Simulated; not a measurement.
# How NaCl expands on heating

NaCl in the cubic space group Fm3̄m, with a = 5.578 Å. Computed with PBE+D3(BJ) phonons from the program in the quasi-harmonic approximation.

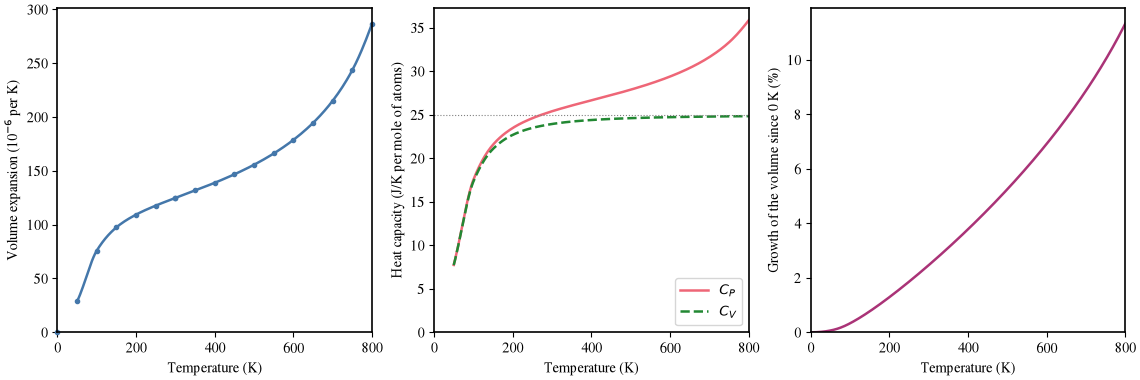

At 300 K the volume grows by 124.9 × 10⁻⁶ per kelvin, which is 41.6 × 10⁻⁶ for a length. At 800 K the heat capacity at constant pressure exceeds that at constant volume by 11.0 J/K per mole of atoms. From 0 to 800 K the volume grows by 11.33 % in all. The quasi-harmonic approximation behind this lets the phonons depend on the volume and on nothing else, which fails near melting.

Measured cost: 7.5 min on 4 threads of Arm Neoverse V2, shared host (DFPT phonons and thermal expansion, PBE+D3(BJ), NaCl, 2 atoms, k-mesh 8×8×8, cutoff 487.2 eV, q-mesh 4×4×4).
